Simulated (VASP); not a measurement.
# Native point defects of HfB2, part 2 of 6

Which native defect is cheapest in HfB2, and how does that change with the growth condition? The start is a cell from a database of measured crystal structures.

VASP 6.6.1, plane waves and PAW; the level of theory is named at each step.

So far. Step 2 (The host at zero pressure): The run ended after 5 ionic steps, 0.032 eV below its first step, once forces and stress met EDIFFG = -0.02.

## 3. The supercell without the defect

Level of this step: LDA; plane waves and PAW (Hf, B) (VASP).

System of this step: HfB2. The cell holds 54 atoms: 18 Hf and 36 B. Its edges and angles: a = 9.314 Å, b = 9.314 Å, c = 6.867 Å, α = 90.0°, β = 90.0°, γ = 120.0°. It derives from HfB2.

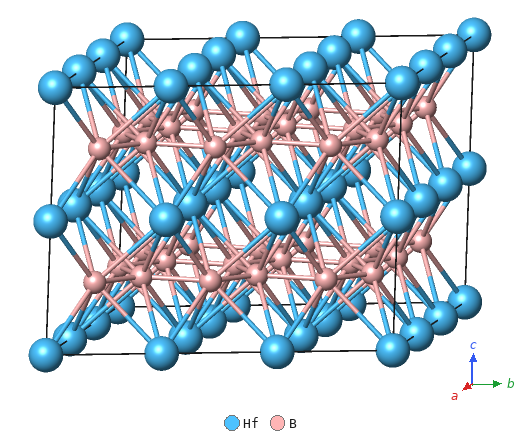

The cell of this step (hafnium blue, boron pink). Some periodic images of atoms are drawn too.

The same cell, mesh and cutoff without the defect give the energy to subtract and, in a gapped host, the band edges to count from, so that most errors cancel.

Input file INCAR:

```
SYSTEM = HfB2
PREC = Normal
ENCUT = 320
EDIFF = 1E-05
NELM = 120
ISMEAR = 1
SIGMA = 0.2
LREAL = Auto
ALGO = Fast
GGA = CA
NBANDS = 128
LASPH = .TRUE.
LORBIT = 11
LWAVE = .FALSE.
LCHARG = .FALSE.
KPAR = 4
NCORE = 2
```

Input file POSCAR:

```
HfB2
1.0
    9.3136579155      0.0000000000      0.0000000000
   -4.6568289576      8.0658643569      0.0000000000
    0.0000000000      0.0000000000      6.8667089376
Hf B
18 36
Direct
    0.0000000000      0.0000000000      0.0000000000
    0.0000000000      0.0000000000      0.5000000000
    0.0000000000      0.3333333333      0.0000000000
    0.0000000000      0.3333333333      0.5000000000
    0.0000000000      0.6666666667      0.0000000000
    0.0000000000      0.6666666667      0.5000000000
    0.3333333333      0.0000000000      0.0000000000
    0.3333333333      0.0000000000      0.5000000000
    0.3333333333      0.3333333333      0.0000000000
    0.3333333333      0.3333333333      0.5000000000
    0.3333333333      0.6666666667      0.0000000000
    0.3333333333      0.6666666667      0.5000000000
    0.6666666667      0.0000000000      0.0000000000
    0.6666666667      0.0000000000      0.5000000000
    0.6666666667      0.3333333333      0.0000000000
    0.6666666667      0.3333333333      0.5000000000
    0.6666666667      0.6666666667      0.0000000000
    0.6666666667      0.6666666667      0.5000000000
    0.2222222222      0.1111111111      0.2500000000
    0.2222222222      0.1111111111      0.7500000000
    0.2222222222      0.4444444444      0.2500000000
    0.2222222222      0.4444444444      0.7500000000
    0.2222222222      0.7777777778      0.2500000000
    0.2222222222      0.7777777778      0.7500000000
    0.5555555556      0.1111111111      0.2500000000
    0.5555555556      0.1111111111      0.7500000000
    0.5555555556      0.4444444444      0.2500000000
    0.5555555556      0.4444444444      0.7500000000
    0.5555555556      0.7777777778      0.2500000000
    0.5555555556      0.7777777778      0.7500000000
    0.8888888889      0.1111111111      0.2500000000
    0.8888888889      0.1111111111      0.7500000000
    0.8888888889      0.4444444444      0.2500000000
    0.8888888889      0.4444444444      0.7500000000
    0.8888888889      0.7777777778      0.2500000000
    0.8888888889      0.7777777778      0.7500000000
    0.1111111111      0.2222222222      0.2500000000
    0.1111111111      0.2222222222      0.7500000000
    0.1111111111      0.5555555556      0.2500000000
    0.1111111111      0.5555555556      0.7500000000
    0.1111111111      0.8888888889      0.2500000000
    0.1111111111      0.8888888889      0.7500000000
    0.4444444444      0.2222222222      0.2500000000
    0.4444444444      0.2222222222      0.7500000000
    0.4444444444      0.5555555556      0.2500000000
    0.4444444444      0.5555555556      0.7500000000
    0.4444444444      0.8888888889      0.2500000000
    0.4444444444      0.8888888889      0.7500000000
    0.7777777778      0.2222222222      0.2500000000
    0.7777777778      0.2222222222      0.7500000000
    0.7777777778      0.5555555556      0.2500000000
    0.7777777778      0.5555555556      0.7500000000
    0.7777777778      0.8888888889      0.2500000000
    0.7777777778      0.8888888889      0.7500000000
```

Input file KPOINTS:

```
Automatic mesh
0
Gamma
3 3 4
0 0 0
```

The projector-augmented-wave data sets are Hf and B (LDA family, release 64).

The run is started by

```bash
mpirun -np 8 vasp_std
```

The program printed:

```text
[banner, memory and clock lines left out]
running    8 mpi-ranks, on    1 nodes
 distrk:  each k-point on    2 cores,    4 groups
 distr:  one band on    2 cores,    1 groups

 POSCAR found type information on POSCAR HfB
 POSCAR found :  2 types and      54 ions
 LDA part: xc-table for (Slater(with rela. corr.)+CA(PZ))
 , standard interpolation
 POSCAR, INCAR and KPOINTS ok, starting setup
 FFT: planning ... GRIDC
 FFT: planning ... GRID_SOFT
 FFT: planning ... GRID
 WAVECAR not read
 entering main loop
       N       E                     dE             d eps       ncg     rms          rms(c)
DAV:   1     0.143599303698E+03    0.14360E+03   -0.57415E+04  2304   0.840E+02
DAV:   2    -0.534581833676E+03   -0.67818E+03   -0.64806E+03  2960   0.179E+02
DAV:   3    -0.567775755276E+03   -0.33194E+02   -0.32596E+02  2904   0.385E+01
DAV:   4    -0.568339879472E+03   -0.56412E+00   -0.56045E+00  2848   0.523E+00
DAV:   5    -0.568353478408E+03   -0.13599E-01   -0.13566E-01  2808   0.704E-01    0.942E+01
RMM:   6    -0.524996125703E+03    0.43357E+02   -0.94733E+01  2456   0.163E+01    0.533E+01
RMM:   7    -0.524838529936E+03    0.15760E+00   -0.94285E+01  2542   0.154E+01    0.722E+00
RMM:   8    -0.522322681131E+03    0.25158E+01   -0.21527E+01  2374   0.862E+00    0.615E+00
RMM:   9    -0.522167275129E+03    0.15541E+00   -0.11179E+00  2605   0.277E+00    0.102E+00
RMM:  10    -0.522185415749E+03   -0.18141E-01   -0.26529E-01  2707   0.936E-01    0.900E-01
RMM:  11    -0.522183837718E+03    0.15780E-02   -0.33771E-02  2752   0.356E-01    0.656E-01
RMM:  12    -0.522180634069E+03    0.32036E-02   -0.11593E-02  2743   0.194E-01    0.188E-01
RMM:  13    -0.522180092769E+03    0.54130E-03   -0.10305E-02  2701   0.169E-01    0.941E-02
RMM:  14    -0.522180180119E+03   -0.87349E-04   -0.11235E-03  2815   0.712E-02    0.122E-01
RMM:  15    -0.522180300493E+03   -0.12037E-03   -0.42255E-04  2765   0.337E-02    0.201E-01
RMM:  16    -0.522180063942E+03    0.23655E-03   -0.24872E-04  2654   0.313E-02    0.913E-02
RMM:  17    -0.522180009153E+03    0.54789E-04   -0.37643E-04  2691   0.327E-02    0.891E-03
RMM:  18    -0.522180013835E+03   -0.46818E-05   -0.61354E-05  2512   0.147E-02
   1 F= -.52218001E+03 E0= -.52217422E+03  d E =-.173780E-01
```

Run time: 45 s. Hardware: 8 MPI ranks of Intel Xeon 6975P-C (Granite Rapids), shared host; peak memory 1.7 GiB.

From OUTCAR (step 3):

```text
  LATTYP: Found a hexagonal cell.
 ALAT       =     9.3136579155
 C/A-ratio  =     0.7372730457

The static configuration has the point symmetry D_6h.

 Found      9 irreducible k-points:

   k-points           NKPTS =      9   k-points in BZ     NKDIM =      9   number of bands    NBANDS=    128

   dimension x,y,z NGX =    42 NGY =   42 NGZ =   30
   dimension x,y,z NGXF=    84 NGYF=   84 NGZF=   60

   ENCUT  =  320.0 eV  23.52 Ry    4.85 a.u.  13.58 13.58 10.02*2*pi/ulx,y,z

   NELECT =     180.0000    total number of electrons

 E-fermi :   8.2940

 k-point     1 :       0.0000    0.0000    0.0000
  band No.  band energies     occupation
    ...
     85       5.8572      2.00000
     86       5.8572      2.00000
     87       5.8572      2.00000
     88       7.1030      2.00000
     89       7.1032      2.00000
     90       8.5852     -0.05910
     91       8.5853     -0.05908
     92       9.2885     -0.00000
     93       9.2885     -0.00000
     94      10.0782     -0.00000
    ...

 k-point     2 :       0.3333    0.0000    0.0000
  band No.  band energies     occupation
    ...
     86       6.7794      2.00000
     87       6.8092      2.00000
     88       7.0871      2.00000
     89       7.0871      2.00000
     90       8.2823      1.09830
     91       8.4322      0.08651
     92       8.4322      0.08643
     93       9.0318     -0.00000
     94       9.0318     -0.00000
     95       9.6836     -0.00000
    ...

  Total       -2.2682707     -2.2682707     -1.7857036     -0.0000000     -0.0000000      0.0000000
  in kB       -7.0450751     -7.0450751     -5.5462587     -0.0000000     -0.0000000      0.0000000
  external PRESSURE =      -6.5454696 kB  Pullay stress =       0.0000000 kB

  energy-cutoff  :      320.00
  volume of cell :      515.85
      direct lattice vectors                 reciprocal lattice vectors
     9.313657916  0.000000000  0.000000000     0.107369200  0.061989637  0.000000000
    -4.656828958  8.065864357  0.000000000     0.000000000  0.123979273  0.000000000
     0.000000000  0.000000000  6.866708938     0.000000000  0.000000000  0.145630171

 POSITION                                       TOTAL-FORCE (eV/Angst)
 -----------------------------------------------------------------------------------
      0.00000      0.00000      0.00000        -0.000000      0.000000     -0.000000
      0.00000      0.00000      3.43335        -0.000000      0.000000      0.000000
     -1.55228      2.68862      0.00000        -0.000000      0.000000      0.000000
     -1.55228      2.68862      3.43335        -0.000000      0.000000     -0.000000
     -3.10455      5.37724      0.00000        -0.000000      0.000000      0.000000
     -3.10455      5.37724      3.43335        -0.000000      0.000000     -0.000000
      3.10455      0.00000      0.00000        -0.000000      0.000000     -0.000000
      3.10455      0.00000      3.43335        -0.000000      0.000000      0.000000
      1.55228      2.68862      0.00000        -0.000000      0.000000     -0.000000
      1.55228      2.68862      3.43335        -0.000000      0.000000     -0.000000
     -0.00000      5.37724      0.00000        -0.000000      0.000000      0.000000
     -0.00000      5.37724      3.43335        -0.000000      0.000000      0.000000
      6.20911      0.00000      0.00000        -0.000000      0.000000     -0.000000
      6.20911      0.00000      3.43335        -0.000000      0.000000     -0.000000
      4.65683      2.68862      0.00000        -0.000000      0.000000     -0.000000
      4.65683      2.68862      3.43335        -0.000000      0.000000     -0.000000
      3.10455      5.37724      0.00000        -0.000000      0.000000     -0.000000
      3.10455      5.37724      3.43335        -0.000000      0.000000     -0.000000
      1.55228      0.89621      1.71668        -0.000000      0.000000      0.000000
      1.55228      0.89621      5.15003        -0.000000      0.000000      0.000000
      0.00000      3.58483      1.71668        -0.000000      0.000000      0.000000
      0.00000      3.58483      5.15003        -0.000000      0.000000     -0.000000
     -1.55228      6.27345      1.71668        -0.000000      0.000000     -0.000000
     -1.55228      6.27345      5.15003        -0.000000      0.000000     -0.000000
      4.65683      0.89621      1.71668        -0.000000      0.000000      0.000000
      4.65683      0.89621      5.15003        -0.000000      0.000000      0.000000
      3.10455      3.58483      1.71668         0.000000      0.000000      0.000000
      3.10455      3.58483      5.15003        -0.000000      0.000000     -0.000000
      1.55228      6.27345      1.71668        -0.000000      0.000000     -0.000000
      1.55228      6.27345      5.15003        -0.000000      0.000000     -0.000000
      7.76138      0.89621      1.71668        -0.000000      0.000000      0.000000
      7.76138      0.89621      5.15003        -0.000000      0.000000      0.000000
      6.20911      3.58483      1.71668        -0.000000      0.000000      0.000000
      6.20911      3.58483      5.15003        -0.000000      0.000000      0.000000
      4.65683      6.27345      1.71668        -0.000000      0.000000     -0.000000
      4.65683      6.27345      5.15003        -0.000000      0.000000     -0.000000
      0.00000      1.79241      1.71668         0.000000     -0.000000      0.000000
      0.00000      1.79241      5.15003         0.000000     -0.000000     -0.000000
[...]
-----------------------------------------------------------------------------------
    total drift:                               -0.000000      0.000000      0.000000

  FREE ENERGIE OF THE ION-ELECTRON SYSTEM (eV)
  ---------------------------------------------------
  free  energy   TOTEN  =      -522.1800138347 eV

  energy  without entropy=     -522.1626357940  energy(sigma->0) =     -522.17422115

 total charge
# of ion       s       p       d       tot
------------------------------------------
    1        0.485   0.759   2.646   3.890
    2        0.485   0.759   2.646   3.890
    3        0.485   0.759   2.646   3.890
    4        0.485   0.759   2.646   3.890
    5        0.485   0.759   2.646   3.890
    6        0.485   0.759   2.646   3.890
    7        0.485   0.759   2.646   3.890
    8        0.485   0.759   2.646   3.890
    9        0.485   0.759   2.646   3.890
   10        0.485   0.759   2.646   3.890
   11        0.485   0.759   2.646   3.890
   12        0.485   0.759   2.646   3.890
   13        0.485   0.759   2.646   3.890
   14        0.485   0.759   2.646   3.890
   15        0.485   0.759   2.646   3.890
   16        0.485   0.759   2.646   3.890
   17        0.485   0.759   2.646   3.890
   18        0.485   0.759   2.646   3.890
   19        0.672   1.325   0.000   1.997
   20        0.672   1.325   0.000   1.997
   21        0.672   1.325   0.000   1.997
   22        0.672   1.325   0.000   1.997
   23        0.672   1.325   0.000   1.997
   24        0.672   1.325   0.000   1.997
   25        0.672   1.325   0.000   1.997
   26        0.672   1.325   0.000   1.997
   27        0.672   1.325   0.000   1.997
   28        0.672   1.325   0.000   1.997
   29        0.672   1.325   0.000   1.997
   30        0.672   1.325   0.000   1.997
   31        0.672   1.325   0.000   1.997
   32        0.672   1.325   0.000   1.997
   33        0.672   1.325   0.000   1.997
   34        0.672   1.325   0.000   1.997
   35        0.672   1.325   0.000   1.997
   36        0.672   1.325   0.000   1.997
   37        0.672   1.325   0.000   1.997
[...]
--------------------------------------------------
tot         32.921  61.362  47.627 141.910

[... 1 part as in an earlier step ...]

[... 7 further parts left out ...]
```

This step gave:

```
electronic cycles       : 18
electrons               : 180
free energy (TOTEN)     : -522.1800 eV
energy at zero smearing : -522.1742 eV
Fermi energy            : 8.294 eV
```

The host is treated as a metal, as its relaxation found a gap under 0.3 eV or none, and only the neutral defect is run.

[end of part 2 of 6]

[Lines on the potential files, build, host, timing and source positions are cut from VASP's logs without a mark.]

[Logs are printed without paths, hosts, clocks, repeated set-up lines and the standing remarks that a program may print on its own settings, such as how far it seeks lower states.]

[Hosts, paths, dates, database ids (printed as entryN), source tags and the programs' standing remarks are cut or masked in the printed files.]

[Runs that stopped without an error message from VASP are left out.]

[In band tables of VASP the shares of atoms and orbitals are scaled to a sum of 1 inside the atoms' spheres.]
